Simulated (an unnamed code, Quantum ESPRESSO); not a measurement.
**AlN (Fm-3m): from the cell to the phonon bands**

How does AlN (Fm-3m) vibrate, and is this structure a minimum?

Main program and level: Quantum ESPRESSO 7.5; DFT LDA, scalar-relativistic, plane waves, GBRV ultrasoft pseudopotentials.

### Step 1. The starting structure

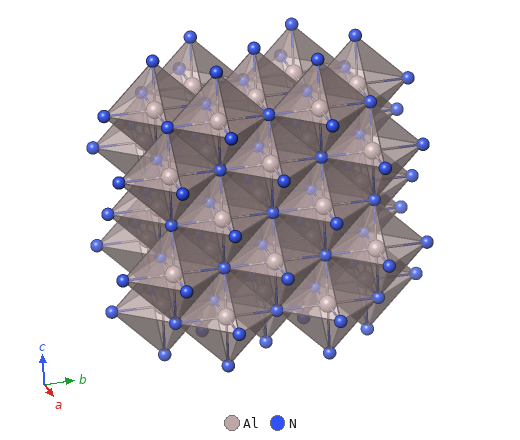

The starting structure, seen slightly off an axis (aluminium light grey, nitrogen blue). 1×2×2 cells are drawn. This picture shows the conventional cell, with its axes. Some periodic images of atoms are drawn too.

Structure file:

```cif
data_structure
_symmetry_space_group_name_H-M 'P 1'
_symmetry_Int_Tables_number 1
_cell_length_a 2.8772
_cell_length_b 2.8772
_cell_length_c 2.8772
_cell_angle_alpha 60.000
_cell_angle_beta 60.000
_cell_angle_gamma 60.000
_cell_volume 16.84
loop_
_atom_site_label
_atom_site_type_symbol
_atom_site_fract_x
_atom_site_fract_y
_atom_site_fract_z
_atom_site_occupancy
Al1 Al 0.50000 0.50000 0.50000 1
N2 N 0.00000 0.00000 0.00000 1
```

### Step 2. A first look

A cheap run with smearing and empty bands tells whether the crystal has a gap, which decides between fixed occupations and smearing later on.

Input file probe.in:

```
&CONTROL
  calculation = 'scf'
  prefix      = 'x'
  outdir      = './tmp'
  pseudo_dir  = './pseudo'
  tprnfor     = .true.
  tstress     = .true.
  verbosity   = 'high'
/
&SYSTEM
  ibrav       = 2
  celldm(1)   = 7.68936363
  nat         = 2
  ntyp        = 2
  ecutwfc     = 45.0
  ecutrho     = 270.0
  occupations = 'smearing'
  smearing    = 'gaussian'
  degauss     = 0.01
/
&ELECTRONS
  conv_thr         = 1.0d-07
  mixing_beta      = 0.7
  electron_maxstep = 100
/
ATOMIC_SPECIES
 Al     26.9815  Al.upf
 N      14.0070  N.upf
ATOMIC_POSITIONS crystal
 Al     0.500000000   0.500000000   0.500000000
 N      0.000000000   0.000000000   0.000000000
K_POINTS automatic
 8 8 8 0 0 0
```

Run with:

```
OMP_NUM_THREADS=1 mpirun -n 2 pw.x -nk 2 -in probe.in > probe.out
```

The log of the run:

```text
[banners, grids, parts of the stress and lines that vanish by symmetry left out]
Program PWSCF v.7.5
     bravais-lattice index     =            2
     lattice parameter (alat)  =       7.6894  a.u.
[...]
kinetic-energy cutoff     =      45.0000  Ry
     charge density cutoff     =     270.0000  Ry
     scf convergence threshold =      1.0E-07
[...]
Exchange-correlation= SLA  PZ   NOGX NOGC
                           (   1   1   0   0   0   0   0)
[...]
48 Sym. Ops., with inversion, found
[...]
(     0          1          0      )
                  (     0          0          1      )
[...]
(  0.0000000  1.0000000  0.0000000 )
                  (  0.0000000  0.0000000  1.0000000 )
[...]
(     1          0         -1      )
                  (     0          0         -1      )
[...]
(  0.0000000 -1.0000000  0.0000000 )
[...]
(     0          1         -1      )
                  (     0          1          0      )
[...]
( -1.0000000  0.0000000  0.0000000 )
                  (  0.0000000  1.0000000  0.0000000 )
[...]
number of k points=    29  Gaussian smearing, width (Ry)=  0.0100
[...]
End of self-consistent calculation
[...]
the Fermi energy is    12.5330 ev
!    total energy              =     -27.00648385 Ry
[...]
convergence has been achieved in   7 iterations
[...]
atom    1 type  1   force =    -0.00000000   -0.00000000   -0.00000000
     atom    2 type  2   force =     0.00000000    0.00000000    0.00000000
[...]
Total force =     0.000000     Total SCF correction =     0.000000
[...]
total   stress  (Ry/bohr**3)                   (kbar)     P=      -98.05
[...]
XML data file, charge density, pseudopotentials, collected wavefunctions

   JOB DONE.
```

The job ended after 1.5 s (2 MPI ranks of Arm Neoverse V2, shared host; 2.9 s of CPU time).

This step gave:

| Quantity | Value |
| --- | --- |
| volume per atom | 8.421 Å³ |
| pressure | -9.805 GPa |
| gap on the k-mesh | 4.209 eV |

A gap of 4.2 eV opens on this mesh, so the crystal is taken as an insulator; the start stands at -9.8 GPa.

### Step 3. Relaxation

Frequencies change by per cents with a per cent of volume, so the structure is first brought to rest at this level of theory.

Input file relax.in:

```
&CONTROL
  calculation   = 'vc-relax'
  prefix        = 'x'
  outdir        = './tmp'
  pseudo_dir    = './pseudo'
  tprnfor       = .true.
  tstress       = .true.
  forc_conv_thr = 2.0d-05
  etot_conv_thr = 1.0d-07
  nstep         = 40
/
&SYSTEM
  ibrav       = 2
  celldm(1)   = 7.68936363
  nat         = 2
  ntyp        = 2
  ecutwfc     = 45.0
  ecutrho     = 270.0
  occupations = 'fixed'
  nbnd        = 6
/
&ELECTRONS
  conv_thr         = 1.0d-11
  mixing_beta      = 0.7
  electron_maxstep = 100
/
&IONS
/
&CELL
  press_conv_thr = 0.1
/
ATOMIC_SPECIES
 Al     26.9815  Al.upf
 N      14.0070  N.upf
ATOMIC_POSITIONS crystal
 Al     0.500000000   0.500000000   0.500000000
 N      0.000000000   0.000000000   0.000000000
K_POINTS automatic
 8 8 8 0 0 0
```

Run with:

```
OMP_NUM_THREADS=1 mpirun -n 2 pw.x -nk 2 -in relax.in > relax.out
```

The log of the run:

```text
[banners, grids, parts of the stress and lines that vanish by symmetry left out]
[banner, memory and clock lines left out]
Program PWSCF v.7.5

[...]
kinetic-energy cutoff     =      45.0000  Ry
     charge density cutoff     =     270.0000  Ry
     scf convergence threshold =      1.0E-11
[...]
energy convergence thresh.=      1.0E-07
     force convergence thresh. =      2.0E-05
     press convergence thresh. =      1.0E-01
     Exchange-correlation= SLA  PZ   NOGX NOGC
                           (   1   1   0   0   0   0   0)
[...]
48 Sym. Ops., with inversion, found
[...]
number of k points=    29
[...]
End of self-consistent calculation
[...]
highest occupied, lowest unoccupied level (ev):    10.6215   14.8316
!    total energy              =     -27.00648388 Ry
[...]
convergence has been achieved in  10 iterations
[...]
atom    1 type  1   force =     0.00000000   -0.00000000    0.00000000
     atom    2 type  2   force =     0.00000000    0.00000000   -0.00000000
     Total force =     0.000000     Total SCF correction =     0.000000
[...]
total   stress  (Ry/bohr**3)                   (kbar)     P=      -97.42
[...]
number of bfgs steps    =   0
[...]
CELL_PARAMETERS (alat=  7.68936363)
[...]
ATOMIC_POSITIONS (crystal)
Al               0.5000000000        0.5000000000        0.5000000000
N               -0.0000000000       -0.0000000000        0.0000000000
[...]
New effective cutoffs (rho, wfc):  278.91   46.51
[...]
End of self-consistent calculation
[...]
highest occupied, lowest unoccupied level (ev):    11.3333   16.0172
!    total energy              =     -27.00778470 Ry
[...]
convergence has been achieved in   7 iterations
[...]
atom    1 type  1   force =     0.00000000    0.00000000    0.00000000
     atom    2 type  2   force =     0.00000000   -0.00000000    0.00000000
     Total force =     0.000000     Total SCF correction =     0.000000
[...]
total   stress  (Ry/bohr**3)                   (kbar)     P=       33.53
[...]
number of bfgs steps    =   1
[...]
CELL_PARAMETERS (alat=  7.68936363)
[...]
ATOMIC_POSITIONS (crystal)
Al               0.5000000000        0.5000000000        0.5000000000
N               -0.0000000000        0.0000000000       -0.0000000000
[...]
New effective cutoffs (rho, wfc):  276.58   46.12
[...]
End of self-consistent calculation
[...]
highest occupied, lowest unoccupied level (ev):    11.1515   15.7144
!    total energy              =     -27.00793610 Ry
[...]
convergence has been achieved in   8 iterations
[...]
atom    1 type  1   force =     0.00000000    0.00000000    0.00000000
     atom    2 type  2   force =     0.00000000    0.00000000    0.00000000
     Total force =     0.000000     Total SCF correction =     0.000000
[...]
total   stress  (Ry/bohr**3)                   (kbar)     P=       -1.91
[...]
number of bfgs steps    =   2
[...]
CELL_PARAMETERS (alat=  7.68936363)
[...]
ATOMIC_POSITIONS (crystal)
[...]
New effective cutoffs (rho, wfc):  276.70   46.15
[...]
End of self-consistent calculation
[...]
highest occupied, lowest unoccupied level (ev):    11.1613   15.7307
!    total energy              =     -27.00793659 Ry
[...]
convergence has been achieved in   7 iterations
[...]
atom    1 type  1   force =     0.00000000   -0.00000000    0.00000000
     atom    2 type  2   force =    -0.00000000   -0.00000000    0.00000000
     Total force =     0.000000     Total SCF correction =     0.000000
[...]
total   stress  (Ry/bohr**3)                   (kbar)     P=       -0.03
[...]
number of bfgs steps    =   3
[...]
small trust_radius: resetting bfgs history
[...]
CELL_PARAMETERS (alat=  7.68936363)
[...]
ATOMIC_POSITIONS (crystal)
[...]
New effective cutoffs (rho, wfc):  276.71   46.15
[...]
End of self-consistent calculation
[...]
highest occupied, lowest unoccupied level (ev):    11.1616   15.7311
!    total energy              =     -27.00793659 Ry
[...]
convergence has been achieved in   4 iterations
[...]
atom    1 type  1   force =    -0.00000000   -0.00000000    0.00000000
     atom    2 type  2   force =     0.00000000    0.00000000   -0.00000000
     Total force =     0.000000     Total SCF correction =     0.000000
[...]
total   stress  (Ry/bohr**3)                   (kbar)     P=        0.02
[...]
bfgs converged in   5 scf cycles and   4 bfgs steps
[...]
End of BFGS Geometry Optimization
     Final enthalpy           =     -27.0079365945 Ry
     File ./tmp/x.bfgs deleted, as requested
[...]
CELL_PARAMETERS (alat=  7.68936363)
[...]
ATOMIC_POSITIONS (crystal)
Al               0.5000000000        0.5000000000        0.5000000000
N                0.0000000000        0.0000000000       -0.0000000000
[...]
Final scf calculation at the relaxed structure.
[...]
kinetic-energy cutoff     =      45.0000  Ry
     charge density cutoff     =     270.0000  Ry
     scf convergence threshold =      1.0E-13
[...]
press convergence thresh. =      1.0E-01
     Exchange-correlation= SLA  PZ   NOGX NOGC
                           (   1   1   0   0   0   0   0)
[...]
48 Sym. Ops., with inversion, found
[...]
number of k points=    29
[...]
c_bands:  1 eigenvalues not converged
     c_bands:  1 eigenvalues not converged
[...]
End of self-consistent calculation
[...]
highest occupied, lowest unoccupied level (ev):    11.1617   15.7312
!    total energy              =     -27.00791480 Ry
[...]
convergence has been achieved in  20 iterations
[...]
atom    1 type  1   force =     0.00000000    0.00000000    0.00000000
     atom    2 type  2   force =    -0.00000000    0.00000000   -0.00000000
     Total force =     0.000000     Total SCF correction =     0.000000
[...]
total   stress  (Ry/bohr**3)                   (kbar)     P=        0.33
[...]
XML data file, charge density, pseudopotentials, collected wavefunctions
```

Elapsed: 5.7 s, on 2 MPI ranks; 11 s of CPU time.

The steps of the relaxation:

```
step  energy less that of the first step (eV)  largest force (eV/Å)  pressure (GPa)  volume (Å³)
   1                                   0.0000                0.0000           -9.74        16.84
   2                                  -0.0177                0.0000            3.35        16.02
   3                                  -0.0198                0.0000           -0.19        16.22
   4                                  -0.0198                0.0000            0.00        16.21
   5                                  -0.0198                0.0000            0.00        16.21
   6                                  -0.0195                0.0000            0.03        16.21
```

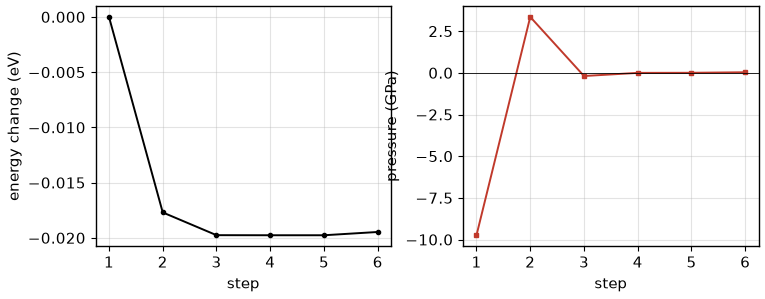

Energy and pressure along the relaxation.

```
conventional cell, symmetrised  before  after  change
                         a (Å)   4.069  4.018  -1.3 %
                         b (Å)   4.069  4.018  -1.3 %
                         c (Å)   4.069  4.018  -1.3 %
              volume (Å³/atom)    8.42   8.11  -3.7 %
```

The relaxed structure:

```cif
data_structure
_symmetry_space_group_name_H-M 'P 1'
_symmetry_Int_Tables_number 1
_cell_length_a 2.8408
_cell_length_b 2.8408
_cell_length_c 2.8408
_cell_angle_alpha 60.000
_cell_angle_beta 60.000
_cell_angle_gamma 60.000
_cell_volume 16.21
loop_
_atom_site_label
_atom_site_type_symbol
_atom_site_fract_x
_atom_site_fract_y
_atom_site_fract_z
_atom_site_occupancy
Al1 Al 0.50000 0.50000 0.50000 1
N2 N 0.00000 0.00000 0.00000 1
```

The last row of the table of steps is pw.x's closing run on a basis chosen anew for the final cell, so its energy can jump.

Numbers from this step:

* volume per atom: 8.106 Å³
* pressure: 0.033 GPa
* gap on the k-mesh: 4.569 eV

The volume changes by -3.7 % from the cell with which this run began.

### Step 4. Self-consistent run for the response

Perturbation theory inherits every error of the wavefunctions, so the threshold is set near the limit of the arithmetic. With a gap, occupations are fixed, which also allows the response to an electric field.

Input file scf.in:

```
&CONTROL
  calculation = 'scf'
  prefix      = 'x'
  outdir      = './tmp'
  pseudo_dir  = './pseudo'
  tprnfor     = .true.
  tstress     = .true.
/
&SYSTEM
  ibrav       = 2
  celldm(1)   = 7.59208784
  nat         = 2
  ntyp        = 2
  ecutwfc     = 45.0
  ecutrho     = 270.0
  occupations = 'fixed'
  nbnd        = 6
/
&ELECTRONS
  conv_thr         = 1.0d-12
  mixing_beta      = 0.7
  electron_maxstep = 100
/
ATOMIC_SPECIES
 Al     26.9815  Al.upf
 N      14.0070  N.upf
ATOMIC_POSITIONS crystal
 Al     0.500000000   0.500000000   0.500000000
 N      0.000000000   0.000000000   0.000000000
K_POINTS automatic
 8 8 8 0 0 0
```

Run with:

```
OMP_NUM_THREADS=1 mpirun -n 2 pw.x -nk 2 -in scf.in > scf.out
```

The log of the run:

```text
[banners, grids, parts of the stress and lines that vanish by symmetry left out]
[banner, memory and clock lines left out]
Program PWSCF v.7.5

[...]
kinetic-energy cutoff     =      45.0000  Ry
     charge density cutoff     =     270.0000  Ry
     scf convergence threshold =      1.0E-12
[...]
Exchange-correlation= SLA  PZ   NOGX NOGC
                           (   1   1   0   0   0   0   0)
[...]
48 Sym. Ops., with inversion, found
[...]
number of k points=    29
[...]
End of self-consistent calculation
[...]
highest occupied, lowest unoccupied level (ev):    11.1617   15.7312
!    total energy              =     -27.00791480 Ry
[...]
convergence has been achieved in  11 iterations
[...]
atom    1 type  1   force =     0.00000000    0.00000000    0.00000000
     atom    2 type  2   force =     0.00000000    0.00000000    0.00000000
     Total force =     0.000000     Total SCF correction =     0.000000
[...]
total   stress  (Ry/bohr**3)                   (kbar)     P=        0.33
[...]
XML data file, charge density, pseudopotentials, collected wavefunctions
```

The job ended after 1.7 s (2 MPI ranks; 3.3 s of CPU time).

The cell stands at 0.033 GPa, close enough for phonons.

[end of part 1 of 4]

[Host names and launcher messages were left out of these logs when they were recorded.]

[Logs are printed without paths, hosts, clocks, repeated set-up lines and the standing remarks that a program may print on its own settings, such as how far it seeks lower states.]

[Hosts, paths, dates, database ids (printed as entryN), source tags and the programs' standing remarks are cut or masked in the printed files.]
